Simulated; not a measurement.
# The ZnS/ZnSe superlattice along [001]: levels across the interface

Wanted: how the levels line up in the ZnS/ZnSe superlattice along [001].

Calculated with an electronic-structure code; DFT, LDA, plane-wave PAW, default files, scalar-relativistic.

### 1. The starting structure

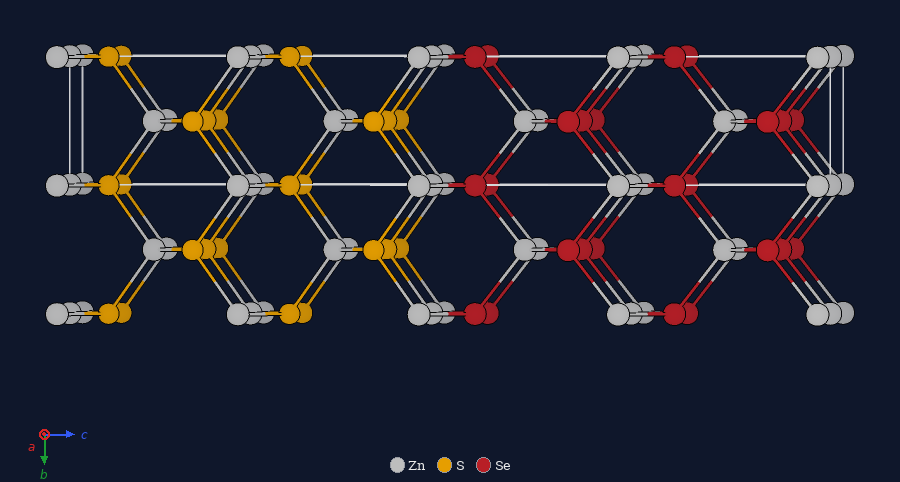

The cell as given, from the side, with the c axis across the page (zinc light grey, sulfur orange, selenium red). 2×2×1 cells are drawn. Some periodic images of atoms are drawn too.

The cell holds 16 atoms: 8 Zn, 4 S and 4 Se. Its edges and angles: a = 3.821 Å, b = 3.821 Å, c = 22.723 Å, α = 90.0°, β = 90.0°, γ = 90.0°. It derives from ZnS and ZnSe. How the cell was made: superlattice; lower half ZnS; upper half ZnSe; 8 atomic planes a side; in-plane lattice 5.404 Å as the cubic edge; in-plane lattice (Å): 5.404. The structure's axis is c.

### 2. Relaxation

Atoms near a foreign or missing neighbour move off the ideal sites, so they are relaxed first.

Contents of input.yaml:

```yaml
crystal:
  lattice:
    - [3.8212050455, 0.0, 0.0]
    - [0.0, 3.8212050455, 0.0]
    - [0.0, 0.0, 22.72312]
  atoms:
    - { symbol: Zn, position: [0.0, 0.0, 0.0] }
    - { symbol: S, position: [0.5, 0.0, 0.0594548636] }
    - { symbol: Zn, position: [0.5, 0.5, 0.1189097272] }
    - { symbol: S, position: [0.0, 0.5, 0.1783645908] }
    - { symbol: Zn, position: [0.0, 0.0, 0.2378194544] }
    - { symbol: S, position: [0.5, 0.0, 0.297274318] }
    - { symbol: Zn, position: [0.5, 0.5, 0.3567291816] }
    - { symbol: S, position: [0.0, 0.5, 0.4161840451] }
    - { symbol: Zn, position: [0.0, 0.0, 0.4756389087] }
    - { symbol: Se, position: [0.5, 0.0, 0.5411840451] }
    - { symbol: Zn, position: [0.5, 0.5, 0.6067291816] }
    - { symbol: Se, position: [0.0, 0.5, 0.672274318] }
    - { symbol: Zn, position: [0.0, 0.0, 0.7378194544] }
    - { symbol: Se, position: [0.5, 0.0, 0.8033645908] }
    - { symbol: Zn, position: [0.5, 0.5, 0.8689097272] }
    - { symbol: Se, position: [0.0, 0.5, 0.9344548636] }
kpoints:
  mp_grid: { grid: [6, 6, 1] }
scf:
  occupations: { method: fermi_dirac, width: 0.02 }
  n_extra_bands: 16
hamiltonian:
  xc: lda
  pseudopotentials: { kind: paw }
output:
  forces: true
relax:
  f_tol: 0.03
  max_steps: 40
  cell: { fix: [a, b, angles] }
```

The run is started by

```sh
$ dft run input.yaml --threads 3 --pin off --max-ram 8192MiB --backend cpu --events-out ev --progress --plain --runs-dir out
```

Numbers of over 12 decimals in the logs are rounded to 6 here.

The program printed:

```text
scf.n_extra_bands = 16 over 92 filled bands (N_el = 184.0): the run solves 108 bands
Engine: dft, x86_64-unknown-linux-gnu
Pseudopotentials: kind: paw
Pseudopotential: Zn, paw, valence charge 12, recommended cutoff 420 eV (normal), Zn.paw
Pseudopotential: S, paw, valence charge 6, recommended cutoff 420 eV (normal), S.paw
Pseudopotential: Se, paw, valence charge 16, recommended cutoff 420 eV (normal), Se.paw
Functional definition: SPW92
  exchange = slater_x
  correlation = pw_c
Crystal: 16 atoms, lattice volume = 331.794 Å³
Basis set: ecut = 420 eV, 6475 PW (Γ)
Bands: 108, of which v1, the nominal top of the filled ones, is band 92 counted from 1 (91 counted from 0)
Symmetry: 8 space group operations
Space group: P-4m2 (ITA 115), of the structure as read, at distance tolerance 6.9e-5 Å
k-points: 10 of 36
Non-local potential: Zn, projectors of the file, l = 0: 2, l = 1: 2, l = 2: 3, l = 3: 1
Non-local potential: S, projectors of the file, l = 0: 2, l = 1: 2, l = 2: 2
Non-local potential: Se, projectors of the file, l = 0: 2, l = 1: 2, l = 2: 3, l = 3: 1
PAW form: soft (Blöchl's): semilocal exchange-correlation on the pseudo side does not see the compensation charge
PAW frozen core: Zn, regenerated for the run's functional, and the local potential with it (the file was generated under x = pbe(κ = 0.804, μ = 0.219515), c = pbe(β = 0.066725))
PAW frozen core: S, regenerated for the run's functional, and the local potential with it (the file was generated under x = pbe(κ = 0.804, μ = 0.219515), c = pbe(β = 0.066725))
PAW frozen core: Se, regenerated for the run's functional, and the local potential with it (the file was generated under x = pbe(κ = 0.804, μ = 0.219515), c = pbe(β = 0.066725))
PAW one-centre angular grid: Zn, 590 points (default); XC on 64 Gauss nodes
PAW one-centre angular grid: S, 110 points (default); XC on 64 Gauss nodes
PAW one-centre angular grid: Se, 590 points (default); XC on 64 Gauss nodes
Initial density: superposition of atomic densities (neutral atoms: chi_scale 0, normalization atom), corrected by the library's trained network
Initial wavefunctions: pseudopotential atomic-orbital guess
Functional: x = slater, c = lda
SCF iter   1: F=—  HF=-50992.878435 eV  |F-HF|=—  |Δ(HF+E_count)|=         —  Δρ=6.36e-3  dr2=1.15e-1  ethr=1.77e-3  ⟨swp⟩=5.9  Hψ=4315  notcnv=0  defer=9
preconditioner: auto → Resta (q_TF=auto, 2.473 Å⁻¹)  ε∞=6.5  [insulator: Δε(μ)=1.270 eV  Ē_g=10.474 eV  σ=0.020 eV  W_gap=1.00  n_scr=96 (ndim 8)  ℏωp=24.5 eV  f_vac=0.063  D(μ)=0.00/eV (n_scr^D=0)  ε∞_Penn≈6.5]
SCF iter   2: F=—  HF=-50992.849095 eV  |F-HF|=—  |Δ(HF+E_count)|=   2.93e-2  Δρ=2.86e-3  dr2=2.84e-2  ethr=6.25e-5  ⟨swp⟩=2.7  Hψ=1909  notcnv=0  defer=89
SCF iter   3: F=—  HF=-50992.843871 eV  |F-HF|=—  |Δ(HF+E_count)|=   5.22e-3  Δρ=2.00e-3  dr2=6.65e-3  ethr=1.54e-5  ⟨swp⟩=2.0  Hψ=1722  notcnv=0  defer=89
SCF iter   4: F=—  HF=-50992.840609 eV  |F-HF|=—  |Δ(HF+E_count)|=   3.26e-3  Δρ=4.26e-4  dr2=5.12e-4  ethr=3.61e-6  ⟨swp⟩=2.0  Hψ=1695  notcnv=0  defer=89
SCF iter   5: F=—  HF=-50992.840592 eV  |F-HF|=—  |Δ(HF+E_count)|=   1.75e-5  Δρ=9.17e-5  dr2=3.61e-5  ethr=2.78e-7  ⟨swp⟩=2.6  Hψ=1756  notcnv=0  defer=89
SCF iter   6: F=—  HF=-50992.840362 eV  |F-HF|=—  |Δ(HF+E_count)|=   2.29e-4  Δρ=3.82e-5  dr2=4.17e-6  ethr=1.96e-8  ⟨swp⟩=2.1  Hψ=1581  notcnv=0  defer=89
SCF iter   7: F=—  HF=-50992.840364 eV  |F-HF|=—  |Δ(HF+E_count)|=   1.64e-6  Δρ=3.80e-5  dr2=2.84e-6  ethr=2.26e-9  ⟨swp⟩=2.0  Hψ=1911  notcnv=0  defer=89
SCF iter   8: F=-50992.840362 eV  HF=-50992.840362 eV  |F-HF|=2.02e-8  |Δ(HF+E_count)|=   1.81e-6  Δρ=5.54e-6  dr2=6.94e-8  ethr=5.43e-11  ⟨swp⟩=3.7  Hψ=4683  notcnv=0
SCF 1 converged in 8 iterations: F = -50992.840362 eV  dr2 = 6.94e-8
  greatest PAW one-centre occupation: 1.000 electrons in one spin orbital (limit 2), on the Se atom at site 13 (counted from 0), in its partial waves of l = 2
relax step   1: F+E_penalty+E_count = -50992.84036201 eV  Δ(F+E_penalty+E_count) = +0.000e0 eV  max|allowed force component| = 4.967e-2 eV/Å  Δτ_max = 0.0000 Å  P = -2.559 GPa  Ω = 331.794 Å³  fix = [a, b, alpha, beta, gamma]  reactions: a -1.749, b -1.749 GPa  (8 SCF iters, dr2 threshold 1.00e-7 eV, accepted)
Crystal: 16 atoms, lattice volume = 322.524 Å³
Basis set: ecut = 420 eV, 6321 PW (Γ)
Initial density: handed on by an earlier stage of this run
Initial wavefunctions: those handed on with the density
iter 1 solved again at ethr=1.53e-5 eV; its pass at ethr=3.10e-3 eV (dr2=2.82e-2 eV) is discarded
SCF iter   1: F=—  HF=-50993.005151 eV  |F-HF|=—  |Δ(HF+E_count)|=         —  Δρ=1.76e-3  dr2=2.86e-2  ethr=1.53e-5  ⟨swp⟩=4.6  Hψ=5649  notcnv=0  defer=2
preconditioner: auto → Resta (q_TF=auto, 2.485 Å⁻¹)  ε∞=6.4  [insulator: Δε(μ)=1.394 eV  Ē_g=10.635 eV  σ=0.020 eV  W_gap=1.00  n_scr=96 (ndim 8)  ℏωp=24.8 eV  f_vac=0.041  D(μ)=0.00/eV (n_scr^D=0)  ε∞_Penn≈6.4]
SCF iter   2: F=—  HF=-50993.001051 eV  |F-HF|=—  |Δ(HF+E_count)|=   4.10e-3  Δρ=9.68e-4  dr2=6.69e-3  ethr=1.53e-5  ⟨swp⟩=3.0  Hψ=1283  notcnv=0  defer=13
SCF iter   3: F=—  HF=-50992.999875 eV  |F-HF|=—  |Δ(HF+E_count)|=   1.18e-3  Δρ=3.17e-4  dr2=2.93e-4  ethr=3.63e-6  ⟨swp⟩=2.7  Hψ=1394  notcnv=0  defer=13
SCF iter   4: F=—  HF=-50992.999686 eV  |F-HF|=—  |Δ(HF+E_count)|=   1.89e-4  Δρ=2.78e-4  dr2=1.76e-4  ethr=1.59e-7  ⟨swp⟩=2.2  Hψ=1794  notcnv=0  defer=17
SCF iter   5: F=—  HF=-50992.999589 eV  |F-HF|=—  |Δ(HF+E_count)|=   9.70e-5  Δρ=5.21e-5  dr2=8.83e-6  ethr=9.57e-8  ⟨swp⟩=2.0  Hψ=1702  notcnv=0  defer=17
SCF iter   6: F=-50992.999589 eV  HF=-50992.999590 eV  |F-HF|=3.44e-7  |Δ(HF+E_count)|=   1.12e-6  Δρ=1.49e-5  dr2=7.48e-7  ethr=8.70e-10  ⟨swp⟩=5.1  Hψ=4406  notcnv=0
SCF 2 converged in 6 iterations: F = -50992.999589 eV  dr2 = 7.48e-7
  greatest PAW one-centre occupation: 1.000 electrons in one spin orbital (limit 2), on the Se atom at site 9 (counted from 0), in its partial waves of l = 2
relax step   2: F+E_penalty+E_count = -50992.99958946 eV  Δ(F+E_penalty+E_count) = -1.592e-1 eV  max|allowed force component| = 7.493e-2 eV/Å  Δτ_max = 0.0032 Å  P = -0.486 GPa  Ω = 322.524 Å³  energy of the carried Pulay correction = +2.802e-3 eV  fix = [a, b, alpha, beta, gamma]  reactions: a -0.142, b -0.142 GPa  (6 SCF iters, dr2 threshold 1.60e-6 eV, accepted)
Crystal: 16 atoms, lattice volume = 318.803 Å³
Basis set: ecut = 420 eV, 6233 PW (Γ)
iter 1 solved again at ethr=5.67e-6 eV; its pass at ethr=3.10e-3 eV (dr2=1.04e-2 eV) is discarded
SCF iter   1: F=—  HF=-50993.019149 eV  |F-HF|=—  |Δ(HF+E_count)|=         —  Δρ=2.11e-3  dr2=1.03e-2  ethr=5.67e-6  ⟨swp⟩=4.4  Hψ=5727  notcnv=0  defer=2
preconditioner: auto → Resta (q_TF=auto, 2.489 Å⁻¹)  ε∞=6.5  [insulator: Δε(μ)=1.497 eV  Ē_g=10.689 eV  σ=0.020 eV  W_gap=1.00  n_scr=96 (ndim 8)  ℏωp=25.0 eV  f_vac=0.041  D(μ)=0.00/eV (n_scr^D=0)  ε∞_Penn≈6.5]
SCF iter   2: F=—  HF=-50993.016666 eV  |F-HF|=—  |Δ(HF+E_count)|=   2.48e-3  Δρ=1.08e-3  dr2=2.57e-3  ethr=5.59e-6  ⟨swp⟩=2.5  Hψ=1213  notcnv=0  defer=5
SCF iter   3: F=—  HF=-50993.016165 eV  |F-HF|=—  |Δ(HF+E_count)|=   5.01e-4  Δρ=2.04e-4  dr2=1.25e-4  ethr=1.40e-6  ⟨swp⟩=2.5  Hψ=2104  notcnv=0  defer=5
SCF iter   4: F=—  HF=-50993.015909 eV  |F-HF|=—  |Δ(HF+E_count)|=   2.56e-4  Δρ=1.52e-4  dr2=5.25e-5  ethr=6.77e-8  ⟨swp⟩=2.1  Hψ=1765  notcnv=0  defer=5
SCF iter   5: F=—  HF=-50993.015886 eV  |F-HF|=—  |Δ(HF+E_count)|=   2.27e-5  Δρ=3.92e-5  dr2=5.92e-6  ethr=2.85e-8  ⟨swp⟩=2.0  Hψ=1697  notcnv=0  defer=5
SCF iter   6: F=-50993.015884 eV  HF=-50993.015885 eV  |F-HF|=8.18e-7  |Δ(HF+E_count)|=   1.02e-6  Δρ=2.00e-5  dr2=1.53e-6  ethr=8.70e-10  ⟨swp⟩=4.6  Hψ=3925  notcnv=0
SCF 3 converged in 6 iterations: F = -50993.015884 eV  dr2 = 1.53e-6
relax step   3: F+E_penalty+E_count = -50993.01588411 eV  Δ(F+E_penalty+E_count) = -1.629e-2 eV  max|allowed force component| = 1.086e-2 eV/Å  Δτ_max = 0.0307 Å  P = +0.423 GPa  Ω = 318.803 Å³  energy of the carried Pulay correction = +3.949e-3 eV  fix = [a, b, alpha, beta, gamma]  reactions: a +0.605, b +0.605 GPa  (6 SCF iters, dr2 threshold 1.60e-6 eV, accepted)
[...]
relax step   4: F+E_penalty+E_count = -50993.01590122 eV  Δ(F+E_penalty+E_count) = -1.711e-5 eV  max|allowed force component| = 1.114e-3 eV/Å  Δτ_max = 0.0025 Å  P = +0.378 GPa  Ω = 318.980 Å³  energy of the carried Pulay correction = +3.894e-3 eV  fix = [a, b, alpha, beta, gamma]  reactions: a +0.567, b +0.567 GPa  (5 SCF iters, dr2 threshold 8.63e-9 eV, accepted)
Initial wavefunctions: pseudopotential atomic-orbital guess (no wavefunctions were taken with the density)
iter 1 solved again at ethr=3.61e-8 eV; its pass at ethr=3.10e-3 eV (dr2=6.64e-5 eV) is discarded
SCF iter   1: F=—  HF=-50993.012543 eV  |F-HF|=—  |Δ(HF+E_count)|=         —  Δρ=5.69e-5  dr2=1.79e-6  ethr=3.61e-8  ⟨swp⟩=6.4  Hψ=8372  notcnv=0  defer=1
preconditioner: auto → Resta (q_TF=auto, 2.489 Å⁻¹)  ε∞=6.5  [insulator: Δε(μ)=1.514 eV  Ē_g=10.685 eV  σ=0.020 eV  W_gap=1.00  n_scr=96 (ndim 8)  ℏωp=24.9 eV  f_vac=0.043  D(μ)=0.00/eV (n_scr^D=0)  ε∞_Penn≈6.5]
SCF iter   2: F=—  HF=-50993.012300 eV  |F-HF|=—  |Δ(HF+E_count)|=   2.43e-4  Δρ=5.24e-5  dr2=3.59e-6  ethr=9.74e-10  ⟨swp⟩=2.0  Hψ=2034  notcnv=0  defer=1
SCF iter   3: F=—  HF=-50993.012299 eV  |F-HF|=—  |Δ(HF+E_count)|=   7.94e-8  Δρ=1.31e-5  dr2=1.18e-7  ethr=9.74e-10  ⟨swp⟩=2.0  Hψ=1677  notcnv=0  defer=1
SCF iter   4: F=—  HF=-50993.012299 eV  |F-HF|=—  |Δ(HF+E_count)|=   2.51e-7  Δρ=1.91e-6  dr2=1.17e-8  ethr=6.39e-11  ⟨swp⟩=2.0  Hψ=1785  notcnv=0  defer=1
SCF iter   5: F=—  HF=-50993.012299 eV  |F-HF|=—  |Δ(HF+E_count)|=   2.59e-9  Δρ=1.26e-6  dr2=1.65e-9  ethr=6.33e-12  ⟨swp⟩=2.0  Hψ=1984  notcnv=0  defer=1
SCF iter   6: F=—  HF=-50993.012299 eV  |F-HF|=—  |Δ(HF+E_count)|=   5.17e-9  Δρ=4.52e-7  dr2=3.15e-10  ethr=1.00e-12  ⟨swp⟩=2.0  Hψ=1984  notcnv=0  defer=1
SCF iter   7: F=—  HF=-50993.012299 eV  |F-HF|=—  |Δ(HF+E_count)|=    0.00e0  Δρ=2.86e-7  dr2=1.38e-10  ethr=1.00e-12  ⟨swp⟩=4.9  Hψ=4217  notcnv=0
SCF iter   8: F=-50993.012299 eV  HF=-50993.012299 eV  |F-HF|=5.82e-11  |Δ(HF+E_count)|=  5.82e-11  Δρ=1.04e-7  dr2=2.11e-11  ethr=1.00e-12  ⟨swp⟩=4.1  Hψ=3830  notcnv=0
SCF 5 converged in 8 iterations: F = -50993.012299 eV  dr2 = 2.11e-11
  greatest PAW one-centre occupation: 1.000 electrons in one spin orbital (limit 2), on the Se atom at site 11 (counted from 0), in its partial waves of l = 2
relax step   5: F+E_penalty+E_count = -50993.01229923 eV  Δ(F+E_penalty+E_count) = +3.602e-3 eV  max|allowed force component| = 1.132e-3 eV/Å  Δτ_max = 0.0000 Å  P = +0.377 GPa  Ω = 318.980 Å³  fix = [a, b, alpha, beta, gamma]  reactions: a +0.569, b +0.569 GPa  stress off target by 6.52e-3 GPa on what of the cell is left free  SCF on the basis re-selected at this cell (its energy is not comparable with the rows above)  (8 SCF iters)
basis re-selected at this cell: Δ(F+E_penalty+E_count) = +3.602e-3 eV, ΔP = -0.001 GPa vs the last step (what re-selecting the basis moved, of the pressure what is left beyond the Pulay correction that the steps carried, after the strain that the cell walked since its last selection, with what the two solves' SCF thresholds leave and, on support functions, any second-order correction that the steps lacked; it is no measure of the basis error at this ecutwfc). The dense FFT grid was sized anew with the basis: this SCF ran on 27×27×150 points, the steps before it on 27×27×160, so part of this shift can come from that change (see relax.cell in the input reference). [rest of the remark cut]
SCF converged after 8 iterations
Free energy (F): -50993.012299 eV
Harris-Foulkes:  -50993.012299 eV  (|F-HF|=5.82e-11)
Internal energy: -50993.012299 eV  (E = F + TS)
E sigma→0 (E₀):  -50993.012299 eV
Fermi energy:    7.814047 eV
--- Per-component energies (eV) ---
  E_band       = -1465.491588
  E_kinetic    = 1970.521701
  E_local      = -30623.899190  (includes V_loc(G=0)·N_el)
  E_nonlocal   = 2692.727470
  E_hartree    = 14011.335180
  E_xc         = -1890.163647
  E_vxc        = -1181.614198  (∫ρ·V_xc dr)
  E_paw        = -23629.864708  (= ΣΔE_a)
  E_vpaw       = -2345.892797  (= ΣTr[D̂ρ^β])
  E_aug_tail   = -0.005300  (compensation charges beyond the density's cutoff)
  E_ewald      = -13545.603176
  E_core_change = 21.939370  (= ΣΔE_core)
  E_smearing   = -0.000000  (= −TS)
  E_closure    = 0.000000  (closes the sum)
  Σ components = -50993.012299   (vs F -50993.012299, Δ=0.00e0)
--- Forces (eV/Å), atoms counted from 1 ---
  atom   1  Zn    -0.00000000    -0.00000000    -0.00021830
  atom   2  S     -0.00000000    -0.00000000    -0.00080020
  atom   3  Zn     0.00000000     0.00000000     0.00013759
  atom   4  S     -0.00000000    -0.00000000    -0.00030425
  atom   5  Zn     0.00000000     0.00000000    -0.00000000
  atom   6  S      0.00000000     0.00000000     0.00030425
  atom   7  Zn     0.00000000     0.00000000    -0.00013759
  atom   8  S     -0.00000000     0.00000000     0.00080020
  atom   9  Zn    -0.00000000    -0.00000000     0.00021830
  atom  10  Se     0.00000000     0.00000000     0.00113249
  atom  11  Zn     0.00000000    -0.00000000    -0.00000388
  atom  12  Se     0.00000000     0.00000000     0.00030807
  atom  13  Zn     0.00000000     0.00000000    -0.00000000
  atom  14  Se    -0.00000000    -0.00000000    -0.00030807
  atom  15  Zn     0.00000000    -0.00000000     0.00000388
  atom  16  Se    -0.00000000    -0.00000000    -0.00113249
  max |Σ_I F_I| component: 1.53e-16 eV/Å
--- Stress (GPa, compression-positive) ---
        0.568923       0.000000      -0.000000
        0.000000       0.568923       0.000000
       -0.000000       0.000000      -0.006518
  P = ⅓ Tr σ = 0.3771 GPa (3.771 kbar)
--- Relaxed structure (4 steps of the walk, 4 accepted, 1 SCFs on fresh bases) ---
  F+E_penalty+E_count = -50993.01229923 eV   max|allowed force component| = 1.132e-3 eV/Å   (the final SCF, on the basis selected at the relaxed cell)
  cell:  # Å, volume = 318.9798 Å³
    - [3.8212050455, 0.0, 0]
    - [0.0, 3.8212050455, 0.0]
    - [0, 0.0, 21.845524]
  atoms:
    - { symbol: Zn, position: [0, 0.0, 0.00141738] }
    - { symbol: S, position: [0.500000, 0.0, 0.060499] }
    - { symbol: Zn, position: [0.500000, 0.500000, 0.119680] }
    - { symbol: S, position: [0, 0.500000, 0.178743] }
    - { symbol: Zn, position: [0, 0.0, 0.237819] }
    - { symbol: S, position: [0.500000, 0.0, 0.296896] }
    - { symbol: Zn, position: [0.500000, 0.500000, 0.355959] }
    - { symbol: S, position: [0, 0.500000, 0.415140] }
    - { symbol: Zn, position: [0, 0.0, 0.474222] }
    - { symbol: Se, position: [0.500000, 0.0, 0.540195] }
    - { symbol: Zn, position: [0.500000, 0.500000, 0.605988] }
    - { symbol: Se, position: [0, 0.500000, 0.671908] }
    - { symbol: Zn, position: [0, 0.0, 0.737819] }
    - { symbol: Se, position: [0.500000, 0.0, 0.803731] }
    - { symbol: Zn, position: [0.500000, 0.500000, 0.869651] }
    - { symbol: Se, position: [0, 0.500000, 0.935444] }
```

Elapsed: 59 s, on 3 threads of Intel Xeon at 2.80GHz (Skylake/Cascade Lake), shared host; peak memory 0.95 GiB.

Step by step:

```tsv
step	energy less that of the first step (eV)	largest force component (eV/Å)	pressure (GPa)	volume (Å³)
1	0.0000	0.0497	-2.56	331.79
2	-0.1592	0.0749	-0.49	322.52
3	-0.1755	0.0109	0.42	318.80
4	-0.1755	0.0011	0.38	318.98
5*	-0.1719	0.0011	0.38	318.98
```

Relaxation steps marked * repeat the geometry before them on a plane-wave basis chosen anew for their cell, so energy and pressure can jump there.

Forces are held to the 8 operations that the run works with; a distortion that breaks them can't arise in this run.

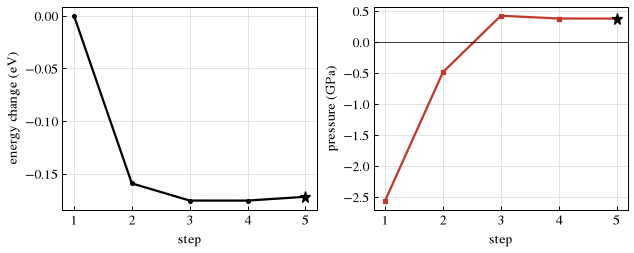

Energy and pressure along the relaxation. Stars mark steps on a basis chosen anew.

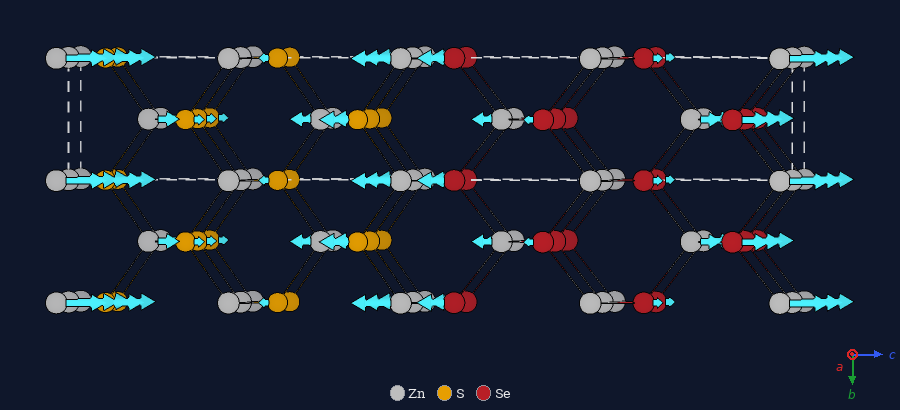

Displacements in the relaxation, exaggerated, measured against the changing cell; the longest in the cell stands for 0.03 Å. 2×2×1 cells are drawn. Some periodic images of atoms are drawn too.

```tsv
cell as run	before	after	change
a (Å)	3.821	3.821	+0.0 %
b (Å)	3.821	3.821	+0.0 %
c (Å)	22.723	21.846	-3.9 %
volume (Å³/atom)	20.74	19.94	-3.9 %
```

The atoms that moved most (Å, as changes of fractional coordinates times the final cell):

```tsv
atom	dx	dy	dz	length
Zn1	0.000	0.000	0.031	0.031
Zn9	0.000	0.000	-0.031	0.031
S2	0.000	0.000	0.023	0.023
S8	0.000	0.000	-0.023	0.023
Se16	0.000	0.000	0.022	0.022
Se10	0.000	0.000	-0.022	0.022
Zn7	0.000	0.000	-0.017	0.017
Zn3	0.000	0.000	0.017	0.017
```

This step gave:

* free energy: -50993.0123 eV
* Fermi energy: 7.814 eV
* gap by band count: 1.514 eV
* symmetry operations: 8
* pressure: 0.3771 GPa

The relaxation ends with a largest force component of 0.0011 eV/Å.

(Part 1 of 3 ends here.)

[Logs are printed without paths, hosts, clocks, repeated set-up lines and the standing remarks that a program may print on its own settings, such as how far it seeks lower states.]

[Hosts, paths, dates, database ids (printed as entryN), source tags and the programs' standing remarks are cut or masked in the printed files.]

[Maps of the electrostatic potential energy from the program leave out the sawtooth potential of an applied field or a dipole correction, so their vacuum need not be flat; work functions include it.]
